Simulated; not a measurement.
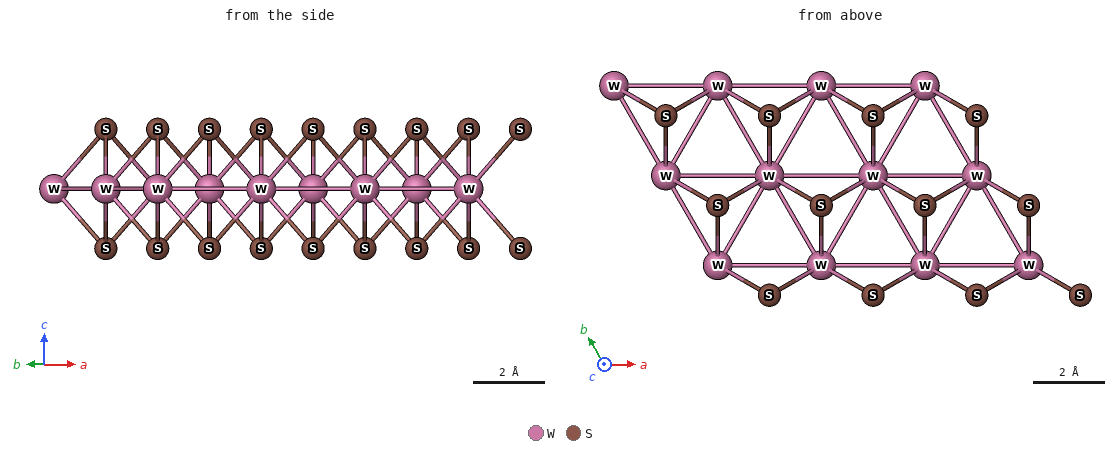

A ball-and-stick picture of a periodic sheet, seen from the side and from above. The surface normal points up in side views; the vacuum is left out. 4×3 cells are drawn in the plane, with atoms at the edges repeated.

The cell holds 1 W, 2 S.

> How is each face terminated?

The top face ends in S, the bottom face in S. The two faces are alike.

> Read the thickness off the scale bar.

About 3.4 Å from the lowest to the highest atom.

> Count the planes and say what each contains, starting at the top.

Three planes: S / W / S.

The initial geometry was a structure listed in the Materials Project. The cell was then strained or its atoms displaced on purpose. A calculation with the program used it as input.

At this level of theory the run's own cell isn't at rest (forces up to 0.9 eV/Å), so its distances can differ from those at equilibrium, the more so the softer the solid.

Run time: the LDA single point behind this (3 atoms in its input) took 8.7 s (wall time) on one thread of Intel Xeon at 2.7 GHz, with a peak memory of 0.37 GiB. The host was shared, and the program was a development build.
